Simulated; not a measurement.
# SrC2 (I4/mmm): band gap under exact exchange

How does exact exchange change the gap of SrC2 (I4/mmm)? A script is to give the band gap under exact exchange; the system is SrC2 (I4/mmm).

All numbers are computed with an electronic-structure code through its Python package. The levels of theory stand in the script.

## (1) The structure

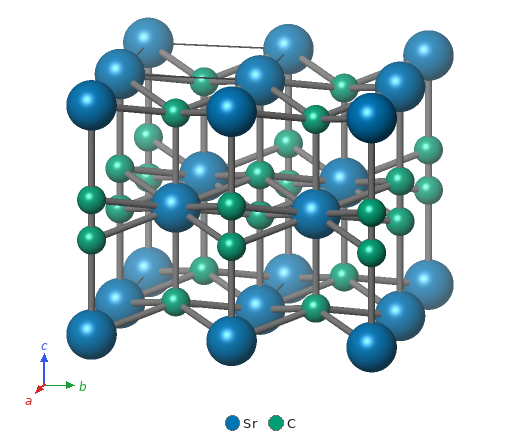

The structure that the script starts from, seen slightly off an axis (strontium blue, carbon teal). 2×2×1 cells are drawn. The cell is the conventional one. Atoms on cell faces are repeated.

No structure file is read: the coordinates are typed or built in the script.

## (2) The script

The input, hybrid_src2.py:

```python
import warnings

import dft as az
import numpy as np


def count_gap(report):
    # lowest empty less highest filled band, counting bands; zero where they overlap
    return max(report.get("gap_by_band_count_ev") or 0.0, 0.0)

warnings.simplefilter("ignore", az.DeckWarning)

crystal = (
    az.Lattice.from_parameters(4.461885, 4.461885, 4.461885, alpha=125.0903, beta=125.0903, gamma=81.38852)
    .atom("Sr", (0.0, 0.0, 0.0))
    .atom("C", (0.412, 0.412, 0.0))
    .atom("C", (0.588, 0.588, 0.0))
)

model = crystal.calculation()
model = model.kpoints(4, 4, 4)
model = model.occupations("cold")
model = model.band_table()
rows = []
for value in ["pbesol", "b3lyp", "hse06"]:
    data = model.functional(value).run(threads=1).report
    width = data["fermi_energy_ev"] - min(e for e in data["eigenvalues_ev"][0] if e > data["fermi_energy_ev"] - 10)
    rows.append((value, count_gap(data), width, data.get("hybrid", {}).get("n_outer", 0), data["n_iterations"]))
lines = [",".join(["functional", "gap by band count eV", "E_F less lowest level within 10 eV (first k)", "exchange loops", "iterations"])] + [",".join(f"{v:.4f}" if isinstance(v, float) else str(v) for v in row) for row in rows]
print("\n".join(lines))
with open("hybrid.csv", "w") as handle:
    handle.write("\n".join(lines) + "\n")
```

## (3) Running it

Started as:

```console
python hybrid_src2.py
```

Output:

```text
functional,gap by band count eV,E_F less lowest level within 10 eV (first k),exchange loops,iterations
pbesol,1.8202,3.1207,0,6
b3lyp,3.7493,4.0993,2,10
hse06,3.2207,3.9261,2,9
```

Run time: 26 s. Hardware: 1 thread of Arm Neoverse V1, shared host; peak memory 0.78 GiB.

## (4) The runs side by side

The 3 runs, in the order started:

```
run  functional  energy (eV/atom)  gap on the mesh (eV)  SCF cycles  CPU time (s)
  1      pbesol        -1328.3613                  1.82           6          0.87
  2       b3lyp        -1353.5526                  3.75          10            11
  3       hse06        -1349.5124                  3.22           9            11
```

Totals hang on functional and potentials, so only runs at one level compare.

## (5) What came out

```
       quantity                             value
  runs compared                                 3
gap on the mesh  1.82 (pbesol) to 3.75 eV (b3lyp)
```

PBEsol gives 1.82 eV, B3LYP gives 3.75 eV and HSE06 gives 3.22 eV. The widest is 1.93 eV above the narrowest. Caveats:
- The computed bands are complete only to about 4.4 eV above the Fermi level.
- The k-point mesh is coarse, and energy and stress weren't tested for convergence.
- Levels are Kohn-Sham eigenvalues on this mesh.
- Gaps are read on a coarse mesh, so the true band edges can lie between its points. Spin-orbit coupling is left out, which matters for heavy elements.
